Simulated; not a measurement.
# CaCd₂As₂: crystal structure

CaCd₂As₂ in the trigonal space group P3̄m1, a = 4.317 Å and c = 6.981 Å. The picture shows the structure after relaxing cell and atoms with LDA.

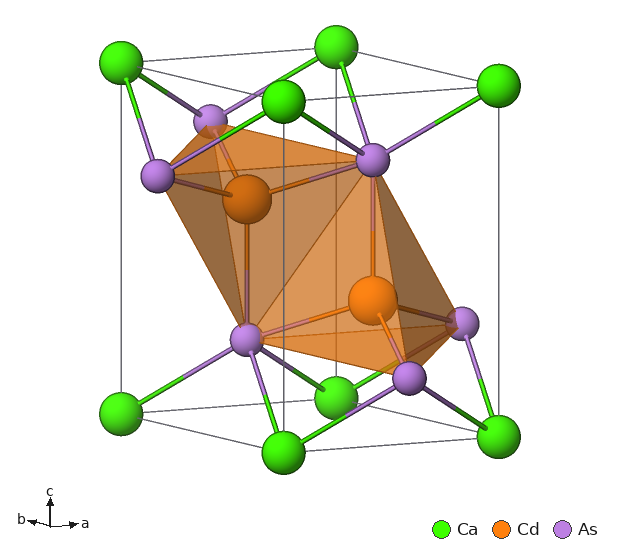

The Cd atoms sit inside the shaded polyhedra. The frame is the conventional cell. Atoms beyond the cell are drawn where they complete the neighbours of those inside.

Around each Ca lie six As, at the corners of an octahedron, 2.98 Å away. Each Cd has four As neighbours, three at 2.66 Å and one at 2.79 Å, at the corners of a tetrahedron. The CaAs₆ octahedra share edges with one another. The CdAs₄ tetrahedra share edges and corners with one another. Each As is bound to three Ca and four Cd. The bonds link all atoms into one three-dimensional net.

The conventional cell holds 1 formula unit in 112.7 Å³, which makes a density of 6.11 g/cm³. The structure is taken as given: this run doesn't tell whether it is the form that the compound takes at room conditions.

Measured cost: 2.2 min on 1 thread of Arm Neoverse V1, shared host (cell relaxation, LDA, CaCd2As2, 5 atoms, k-mesh 10×10×6, cutoff 420 eV).
